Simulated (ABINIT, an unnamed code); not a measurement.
# Excitons of NaHO (P4/nmm): kernels and approximations, part 2 of 3

Wanted: excitons and ε₂ of NaHO (P4/nmm), with cost.

ABINIT 10.8.3 and the unnamed code; LDA and many-body steps on it, plane waves. Known limits of the many-body steps: not at the basis limit; coarse k mesh; bindings not settled in the k mesh.

So far. Step 5 (Excitons): The lowest state lies at 4.528 eV, 1.730 eV under the direct gap. Step 6 (Triplet (no exchange term)): The lowest triplet lies at 4.445 eV; without spin-orbit coupling triplets are dark, so no spectrum is read.

**7. Beyond Tamm-Dancoff**

Level of this step: Bethe-Salpeter equation on LDA with a scissors shift, plane waves, norm-conserving pseudopotentials (ABINIT).

Input file run.abi:

```
acell 3*1.0 Angstrom
rprim 
  4.410346716200 0.000000000000 0.000000000000
  0.000000000000 4.410346716200 0.000000000000
  0.000000000000 0.000000000000 3.215392708200
ntypat 3
znucl 11 1 8
natom 6
typat 1 1 2 2 3 3
xred 
  0.000000000000 0.000000000000 0.000000000000
  0.500000000000 0.500000000000 0.000000000000
  0.000000000000 0.500000000000 0.535675870000
  0.500000000000 0.000000000000 0.464324130000
  0.000000000000 0.500000000000 0.235235840000
  0.500000000000 0.000000000000 0.764764160000
pp_dirpath "pseudos"
pseudos "Na.upf, H.upf, O.upf"
ecut 38
ngkpt 2 2 4
nshiftk 1
shiftk 0 0 0
kptopt 1
chksymbreak 0
istwfk *1
occopt 1
irdwfk 1
optdriver 99
bs_calctype 1
mbpt_sciss 3.017 eV
bs_loband 13
nband 18
bs_exchange_term 1
bs_coulomb_term 11
bs_coupling 1
bs_algorithm 1
bs_freq_mesh 0 10 0.1 eV
zcut 0.15 eV
ecuteps 3.6
ecutwfn 19
inclvkb 2
irdscr 1
indata_prefix "in"
outdata_prefix "out"
tmpdata_prefix "tmp"
```

Started as:

```
OMP_NUM_THREADS=1 mpirun -n 4 abinit run.abi > log
```

Numbers of over 12 decimals in the logs are rounded to 6 here.

Log:

```text
.Version 10.8.3 of ABINIT. v10.8.2 released Aug 2026.

 Symmetries : space group P4/n m m (#129); Bravais tP (primitive tetrag.)
[... echo of the input left out ...]
== DATASET  1 ==================================================================
-   mpi_nproc: 4, omp_nthreads: 1 (-1 if OMP is not activated)

--- !DatasetInfo
iteration_state: {dtset: 1, }
dimensions: {natom: 6, nkpt: 9, mband: 18, nsppol: 1, nspinor: 1, nspden: 1, mpw: 1696, }
cutoff_energies: {ecut:  19.0, pawecutdg:  -1.0, }
electrons: {nelect:   3.20000000E+01, charge:   0.00000000E+00, occopt:   1.00000000E+00, tsmear:   1.00000000E-02, }

 Exciton: Calculation of dielectric properties by solving the Bethe-Salpeter equation
 in frequency domain and reciprocal space on a transitions basis set.
 Based on a program developed by L. Reining, V. Olevano, F. Sottile,
 S. Albrecht, and G. Onida. Incorporated in ABINIT by M. Giantomassi.

.Using double precision arithmetic ; gwpc =  8

[... cell and pseudopotentials left out ...]
--------------------------------------------------------------------------------

 ==== K-mesh for the wavefunctions ====
 Number of points in the irreducible wedge :     9
[... list of points left out ...]
 Together with 16 symmetry operations and time-reversal symmetry
 yields    16 points in the full Brillouin Zone.

 ==== Q-mesh for the screening function ====
 Number of points in the irreducible wedge :     9
[... list of points left out ...]
 Together with 16 symmetry operations and time-reversal symmetry
 yields    16 points in the full Brillouin Zone.

 vcoul_init : cutoff-mode = AUXILIARY_FUNCTION
 q-points for optical limit:   1
     1)      0.000010    0.000020    0.000030
 setmesh: FFT mesh size selected  =    24x   24x   18
[...]
q = (  0.000000  0.000000  0.967059) [r.l.u.]
 q = (  1.326453  0.000000  0.000000) [r.l.u.]
 q = (  0.000000  1.326453  0.000000) [r.l.u.]
 q = (  0.000000  0.000000  0.967059) [r.l.u.]
 Number of electrons calculated from density =   31.9246; Expected =   32.0000
 average of density, n =  0.075640
 r_s =    1.4669
 omega_plasma =   26.5296 [eV]

. Writing resonant excitonic Hamiltonian on file out_BSR; file size=   0.00 [Gb].
. Writing coupling excitonic Hamiltonian on file out_BSC; file size=   0.00 [Gb].
. Direct diagonalization of the full excitonic Hamiltonian, Matrix size= 256
. Using LAPACK sequential version to solve FHv = ev with H positive definite.
 First excitonic eigenvalue:    4.53 [eV].
 Last  excitonic eigenvalue:   11.57 [eV].

 GW  direct gap       6.26  0.00 [eV]
 EXC direct gap       4.53  0.00 [eV]
 EXC binding energy   1.73  0.00 [eV]

 Excitonic eigenvalues up to the GW energy gap [eV]
129 (  4.53  0.00)
130 (  4.53  0.00)
131 (  5.69  0.00)
[...]
135 (  6.24  0.00)
136 (  6.24  0.00)

 Macroscopic dielectric function:
 omega [eV] <KS_RPA_nlf>  <GW_RPA_nlf>  <BSE>
   0.0000   1.7205   0.0000   1.4519   0.0000   1.6406  -0.0000
   0.1000   1.7209   0.0011   1.4519   0.0002   1.6408   0.0007
   0.2000   1.7219   0.0021   1.4521   0.0004   1.6414   0.0013
[...]
0.8000   1.7440   0.0093   1.4563   0.0017   1.6550   0.0056
   0.9000   1.7506   0.0107   1.4575   0.0019   1.6590   0.0064

 Writing KS-RPA macroscopic dielectric function without local fields to file: out_RPA_NLF_MDF
 Writing GW-RPA macroscopic dielectric function without local fields to file: out_GW_NLF_MDF
 Writing EXC Macroscopic dielectric function to file: out_EXC_MDF

== END DATASET(S) ==============================================================
================================================================================

 -outvars: echo values of variables after computation  --------
           etotal      0.0000000000E+00
            nband          18
             nkpt           9
          spgroup         129
 [... the other variables as echoed above ...]

 Calculation completed.
```

Numbers from this step:

| Quantity | Value |
| --- | --- |
| direct gap of the transition levels | 6.258 eV |
| transitions in the window | 128 |
| lowest state | 4.53 eV |
| binding of the lowest state below the direct gap | 1.728 eV |
| Coulomb term of one mesh cell | 1.751 eV |

The binding is 0.99 times the screened Coulomb term of one mesh cell (1.75 eV), so it is not shown settled.

The lowest state lies at 4.530 eV, 1.728 eV under the direct gap.

The ε₂ has structure finer than the step of the table below, so its rows give means over 0.5 eV, whole bins alone (the curve runs from 0 to 10 eV). Peaks (eV: height): BSE 4.50: 5.10, 6.20: 2.01, 7.20: 0.893, 9.00: 1.39; no electron-hole interaction 6.30: 2.36, 7.80: 2.42, 9.00: 0.895; Kohn-Sham, no shift 3.20: 2.36, 4.70: 2.36, 6.00: 0.910, 7.30: 2.10, 7.80: 2.46, 9.10: 0.590.

Mean over the three Cartesian directions of q; broadening 0.15 eV; transition window only. Limits: finite bands, cutoff and mesh; coarse k mesh; exciton not shown settled in the k mesh. ε₂ against photon energy; means over each step:

```
photon energy (eV)      BSE  no electron-hole interaction  Kohn-Sham, no shift
               0.5  0.00341                       0.00107              0.00553
               1.0  0.00727                       0.00215               0.0125
               1.5   0.0123                       0.00337               0.0234
               2.0   0.0196                       0.00480               0.0465
               2.5   0.0318                       0.00662                0.127
               3.0   0.0568                       0.00904                 1.02
               3.5    0.126                        0.0125                0.970
               4.0    0.519                        0.0179                0.234
               4.5     3.19                        0.0275                 1.04
               5.0    0.699                        0.0491                 1.01
               5.5    0.259                         0.125                0.253
               6.0     1.08                         0.954                0.659
               6.5    0.620                          1.04                0.676
               7.0    0.493                         0.236                0.969
               7.5    0.385                         0.978                 1.92
               8.0    0.315                          1.07                 1.88
               8.5    0.816                         0.252                0.394
               9.0     1.24                         0.650                0.423
               9.5    0.944                         0.677                0.310
```

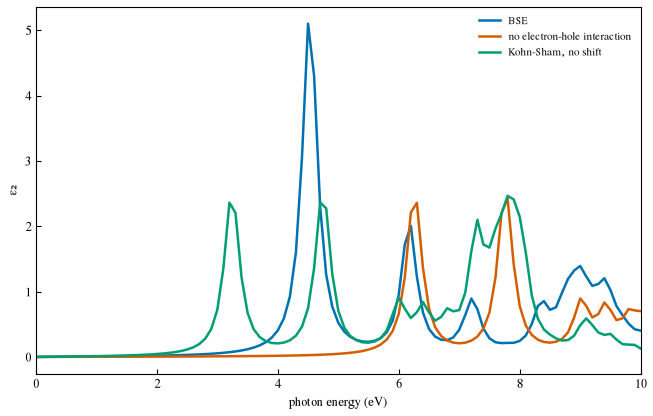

ε₂ against photon energy.

**8. Dielectric constant by perturbation theory**

This step: unnamed code; DFT, LDA, linear response to an electric field, plane waves, PAW.

ε∞ sets how strongly the crystal screens. Perturbation theory gives it with local fields and without a sum over empty bands.

Input file input.yaml:

```yaml
crystal:
  lattice:
    - [4.4103467162, 0.0, 0.0]
    - [0.0, 4.4103467162, 0.0]
    - [0.0, 0.0, 3.2153927082]
  atoms:
    - { symbol: Na, position: [0.0, 0.0, 0.0] }
    - { symbol: Na, position: [0.5, 0.5, 0.0] }
    - { symbol: H, position: [0.0, 0.5, 0.53567587] }
    - { symbol: H, position: [0.5, 0.0, 0.46432413] }
    - { symbol: O, position: [0.0, 0.5, 0.23523584] }
    - { symbol: O, position: [0.5, 0.0, 0.76476416] }
kpoints:
  mp_grid: { grid: [6, 6, 6] }
hamiltonian:
  xc: lda
scf:
  occupations: { method: fixed }
dielectric: {}
```

Started as:

```
dft run input.yaml --threads 4 --pin off --max-ram 7372MiB --backend cpu --events-out ev --progress --plain --runs-dir out
```

Log:

```text
Engine: dft, x86_64-unknown-linux-gnu
Pseudopotentials: kind: paw
Pseudopotential: Na, paw, valence charge 9, recommended cutoff 420 eV (normal), Na.paw
Pseudopotential: H, paw, valence charge 1, recommended cutoff 420 eV (normal), H.paw
Pseudopotential: O, paw, valence charge 6, recommended cutoff 420 eV (normal), O.paw
Functional definition: SPW92
  exchange = slater_x
  correlation = pw_c
[...]
site 2:
[...]
site 3:
[...]
site 4:
[...]
0.00000    0.00000   -1.26935
    site 5:
        -1.36440   -0.00000   -0.00000
         0.00000   -1.36440    0.00000
         0.00000    0.00000   -1.26935
  Z* charge neutrality: 3.809e-3 e pre-enforcement
  solved inside a basis spanned on kpoints, on 6×6×6 k-points, its susceptibility summed on 8×8×10: ε∞ is read to err by 5.1e-3, Z* by 1.1e-2 e (field_mesh: kpoints solves on kpoints); Z* is corrected for what the basis lacks
[key lines of the parts left out:]
SCF converged after 8 iterations
Free energy (F): -4077.905480 eV
Fermi energy:    1.528806 eV
```

Run time: 7.5 s. Hardware: 4 threads; peak memory 0.73 GiB; 27 s of CPU time.

The field response gives a mean ε∞ of 2.44, which the model screening below takes as its input.

**9. Model screening**

This step: ABINIT 10.8.3; Bethe-Salpeter equation on LDA with a scissors shift, plane waves, norm-conserving pseudopotentials.

Changes to run.abi since step 7:

```diff
@@ -30,9 +30,9 @@
 mbpt_sciss 3.017 eV
-bs_loband 13
+bs_loband 11
 nband 18
 bs_exchange_term 1
-bs_coulomb_term 11
-bs_coupling 1
-bs_algorithm 1
-bs_freq_mesh 0 10 0.1 eV
+bs_coulomb_term 21
+bs_coupling 0
+bs_algorithm 2
+bs_freq_mesh 0 12 0.1 eV
 zcut 0.15 eV
@@ -41,3 +41,6 @@
 inclvkb 2
-irdscr 1
+mdf_epsinf 2.44
+irdden 1
+bs_haydock_niter 300
+bs_haydock_tol -0.02 0
 indata_prefix "in"
```

Started as:

```
OMP_NUM_THREADS=1 mpirun -n 4 abinit run.abi > log
```

Log:

```text
.Version 10.8.3 of ABINIT. v10.8.2 released Aug 2026.

 Symmetries : space group P4/n m m (#129); Bravais tP (primitive tetrag.)
[... echo of the input left out ...]
== DATASET  1 ==================================================================
-   mpi_nproc: 4, omp_nthreads: 1 (-1 if OMP is not activated)

--- !DatasetInfo
iteration_state: {dtset: 1, }
dimensions: {natom: 6, nkpt: 9, mband: 18, nsppol: 1, nspinor: 1, nspden: 1, mpw: 1696, }
cutoff_energies: {ecut:  19.0, pawecutdg:  -1.0, }
[...]
0.1000   1.9285   0.0011   1.6082   0.0002   1.8343   0.0007
   0.2000   1.9296   0.0023   1.6084   0.0005   1.8350   0.0014
[...]
0.8000   1.9533   0.0099   1.6132   0.0019   1.8491   0.0058
   0.9000   1.9603   0.0115   1.6146   0.0022   1.8532   0.0066

== END DATASET(S) ==============================================================
================================================================================

 -outvars: echo values of variables after computation  --------
           etotal      0.0000000000E+00
            nband          18
             nkpt           9
          spgroup         129
 [... the other variables as echoed above ...]

 Calculation completed.
```

Numbers from this step:

```
direct gap of the transition levels : 6.258 eV
transitions in the window           : 192
Coulomb term of one mesh cell       : 1.676 eV
```

The ε₂ has structure finer than the step of the table below, so its rows give means over 0.5 eV, whole bins alone (the curve runs from 0 to 11.9 eV). Peaks (eV: height): BSE 4.60: 4.99, 6.20: 2.14, 7.70: 1.83, 9.70: 2.29; no electron-hole interaction 6.30: 2.36, 7.80: 2.43, 9.30: 1.25, 10.30: 2.13, 10.90: 2.52; Kohn-Sham, no shift 3.20: 2.36, 4.70: 2.37, 6.30: 1.24, 7.30: 2.14, 7.80: 2.53, 8.90: 2.58, 10.60: 0.880.

Mean over the three Cartesian directions of q; broadening 0.15 eV; transition window only. Limits: finite bands, cutoff and mesh; coarse k mesh; exciton not shown settled in the k mesh. The ε₂ by photon energy; means over each step:

```
photon energy (eV)      BSE  no electron-hole interaction  Kohn-Sham, no shift
               0.5  0.00353                       0.00122              0.00594
               1.0  0.00749                       0.00246               0.0133
               1.5   0.0125                       0.00385               0.0247
               2.0   0.0194                       0.00549               0.0483
               2.5   0.0307                       0.00749                0.130
               3.0   0.0522                        0.0101                 1.02
               3.5    0.106                        0.0138                0.974
               4.0    0.353                        0.0195                0.240
               4.5     2.82                        0.0296                 1.05
               5.0     1.09                        0.0516                 1.02
               5.5    0.283                         0.128                0.287
               6.0    0.981                         0.957                0.908
               6.5    0.883                          1.04                0.921
               7.0    0.540                         0.242                 1.02
               7.5     1.38                         0.987                 1.97
               8.0    0.730                          1.09                 1.98
               8.5    0.847                         0.286                0.914
               9.0     1.55                         0.882                 2.20
               9.5     1.87                         0.938                0.730
              10.0     1.58                         0.983                0.279
              10.5    0.687                          1.95                0.563
              11.0    0.552                          2.03                0.556
              11.5    0.220                         0.892                0.279
```

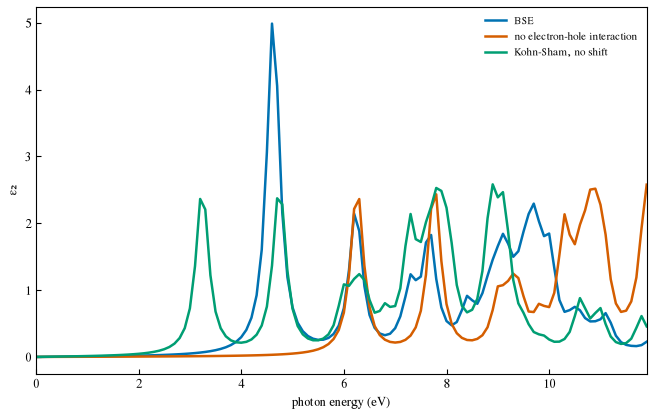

ε₂, plotted against photon energy.

**10. Empty states on the mesh, 4×4×4 mesh, 34 bands**

This step: DFT, LDA, plane waves, norm-conserving pseudopotentials.

Changes to run.abi since step 9:

```diff
@@ -19,28 +19,15 @@
 ecut 38
-ngkpt 2 2 4
+ngkpt 4 4 4
 nshiftk 1
-shiftk 0 0 0
-kptopt 1
+shiftk 0.11 0.21 0.31
+kptopt 3
 chksymbreak 0
+iscf -2
+irdden 1
 istwfk *1
-occopt 1
-irdwfk 1
-optdriver 99
-bs_calctype 1
-mbpt_sciss 3.017 eV
-bs_loband 11
-nband 18
-bs_exchange_term 1
-bs_coulomb_term 21
-bs_coupling 0
-bs_algorithm 2
-bs_freq_mesh 0 12 0.1 eV
-zcut 0.15 eV
-ecuteps 3.6
-ecutwfn 19
-inclvkb 2
-mdf_epsinf 2.44
-irdden 1
-bs_haydock_niter 300
-bs_haydock_tol -0.02 0
+nband 34
+nbdbuf 4
+tolwfr 1e-09
+nstep 60
+prtvol 0
 indata_prefix "in"
```

Log:

```text
.Version 10.8.3 of ABINIT. v10.8.2 released Aug 2026.

 Symmetries : space group P4/n m m (#129); Bravais tP (primitive tetrag.)
[... echo of the input left out ...]
== DATASET  1 ==================================================================
-   mpi_nproc: 4, omp_nthreads: 1 (-1 if OMP is not activated)

--- !DatasetInfo
iteration_state: {dtset: 1, }
dimensions: {natom: 6, nkpt: 64, mband: 34, nsppol: 1, nspinor: 1, nspden: 1, mpw: 4756, }
cutoff_energies: {ecut:  38.0, pawecutdg:  -1.0, }
[...]
0.10377    0.25279    0.29189    0.40230    0.40481    0.41035    0.43004    0.55936
   0.56515    0.59253    0.69491    0.69797    0.72374    0.75464    0.80786    0.81208
   0.86657    0.87796
 prteigrs : prtvol=0 or 1, do not print more k-points.

== END DATASET(S) ==============================================================
================================================================================

 -outvars: echo values of variables after computation  --------
            nband          34
             nkpt          64
          spgroup         129
 [... the other variables as echoed above ...]

 Calculation completed.
```

This step gave:

```yaml
gap: 3.440 eV
k_of_the_valence_top: -0.4725, -0.4475, 0.0775
k_of_the_conduction_bottom: 0.0275, 0.0525, 0.0775
least_direct_gap: 3.481 eV
k_points_computed: 64
lowest_point_of_the_top_converged_band_above_the_valence_top: 19.39 eV
```

On this mesh the gap is 3.440 eV.

**11. Denser, shifted k mesh (4×4×4)**

This step: Bethe-Salpeter equation on LDA with a scissors shift, plane waves, norm-conserving pseudopotentials.

Changes to run.abi since step 10:

```diff
@@ -24,10 +24,23 @@
 chksymbreak 0
-iscf -2
+istwfk *1
+occopt 1
+irdwfk 1
+optdriver 99
+bs_calctype 1
+mbpt_sciss 3.017 eV
+bs_loband 11
+nband 18
+bs_exchange_term 1
+bs_coulomb_term 21
+bs_coupling 0
+bs_algorithm 2
+bs_freq_mesh 0 12 0.1 eV
+zcut 0.15 eV
+ecuteps 3
+ecutwfn 19
+inclvkb 2
+mdf_epsinf 2.44
 irdden 1
-istwfk *1
-nband 34
-nbdbuf 4
-tolwfr 1e-09
-nstep 60
-prtvol 0
+bs_haydock_niter 300
+bs_haydock_tol -0.02 0
 indata_prefix "in"
```

Log:

```text
.Version 10.8.3 of ABINIT. v10.8.2 released Aug 2026.

 Symmetries : space group P4/n m m (#129); Bravais tP (primitive tetrag.)
[... echo of the input left out ...]
== DATASET  1 ==================================================================
-   mpi_nproc: 4, omp_nthreads: 1 (-1 if OMP is not activated)

--- !DatasetInfo
iteration_state: {dtset: 1, }
dimensions: {natom: 6, nkpt: 64, mband: 18, nsppol: 1, nspinor: 1, nspden: 1, mpw: 1691, }
cutoff_energies: {ecut:  19.0, pawecutdg:  -1.0, }
[...]
0.1000   1.7658   0.0007   1.5223   0.0002   1.7018   0.0005
   0.2000   1.7665   0.0013   1.5224   0.0003   1.7023   0.0009
[...]
0.8000   1.7801   0.0056   1.5260   0.0014   1.7117   0.0038
   0.9000   1.7841   0.0064   1.5270   0.0016   1.7145   0.0044

== END DATASET(S) ==============================================================
================================================================================

 -outvars: echo values of variables after computation  --------
           etotal      0.0000000000E+00
            nband          18
             nkpt          64
          spgroup         129
 [... the other variables as echoed above ...]

 Calculation completed.
```

Numbers from this step:

```
direct gap of the transition levels : 6.498 eV
transitions in the window           : 768
Coulomb term of one mesh cell       : 1.056 eV
```

**12. Empty states on the mesh, 4×4×6 mesh, 34 bands**

This step: DFT, LDA, plane waves, norm-conserving pseudopotentials.

Changes to run.abi since step 11:

```diff
@@ -19,3 +19,3 @@
 ecut 38
-ngkpt 4 4 4
+ngkpt 4 4 6
 nshiftk 1
@@ -24,23 +24,10 @@
 chksymbreak 0
+iscf -2
+irdden 1
 istwfk *1
-occopt 1
-irdwfk 1
-optdriver 99
-bs_calctype 1
-mbpt_sciss 3.017 eV
-bs_loband 11
-nband 18
-bs_exchange_term 1
-bs_coulomb_term 21
-bs_coupling 0
-bs_algorithm 2
-bs_freq_mesh 0 12 0.1 eV
-zcut 0.15 eV
-ecuteps 3
-ecutwfn 19
-inclvkb 2
-mdf_epsinf 2.44
-irdden 1
-bs_haydock_niter 300
-bs_haydock_tol -0.02 0
+nband 34
+nbdbuf 4
+tolwfr 1e-09
+nstep 60
+prtvol 0
 indata_prefix "in"
```

Log:

```text
.Version 10.8.3 of ABINIT. v10.8.2 released Aug 2026.

 Symmetries : space group P4/n m m (#129); Bravais tP (primitive tetrag.)
[... echo of the input left out ...]
== DATASET  1 ==================================================================
-   mpi_nproc: 4, omp_nthreads: 1 (-1 if OMP is not activated)

--- !DatasetInfo
iteration_state: {dtset: 1, }
dimensions: {natom: 6, nkpt: 96, mband: 34, nsppol: 1, nspinor: 1, nspden: 1, mpw: 4761, }
cutoff_energies: {ecut:  38.0, pawecutdg:  -1.0, }
[...]
0.10025    0.24840    0.29023    0.40307    0.40545    0.40725    0.42842    0.56945
   0.57507    0.60183    0.69092    0.69410    0.71335    0.76898    0.79805    0.80252
   0.86960    0.88030
 prteigrs : prtvol=0 or 1, do not print more k-points.

== END DATASET(S) ==============================================================
================================================================================

 -outvars: echo values of variables after computation  --------
            nband          34
             nkpt          96
          spgroup         129
 [... the other variables as echoed above ...]

 Calculation completed.
```

Numbers from this step:

- gap: 3.341 eV
- k of the valence top: -0.4725, -0.4475, 0.0517
- k of the conduction bottom: 0.0275, 0.0525, 0.0517
- least direct gap: 3.385 eV
- k points computed: 96
- lowest point of the top converged band, above the valence top: 19.72 eV

On this mesh the gap is 3.341 eV.

(Part 2 of 3 ends here.)

[Paths, hosts, dates, memory and timing lines, banners, echoed tables and standing remarks are left out of the program output.]

[Logs are printed without paths, hosts, clocks, repeated set-up lines and the standing remarks that a program may print on its own settings, such as how far it seeks lower states.]

[Runs of the session that timed out or met a known fault of the program may be left out.]

[Hosts, paths, dates, database ids (printed as entryN), source tags and the programs' standing remarks are cut or masked in the printed files.]

[G0W0 gaps are taken among the corrected bands and points alone; a level outside them can change the order at an edge.]

[Where the unnamed code stands beside ABINIT at settings called matched, ABINIT's density can come from a denser mesh and the files from another edition; pairs whose starting gaps differed by over 0.03 eV were left out, so agreement reads better than it is.]
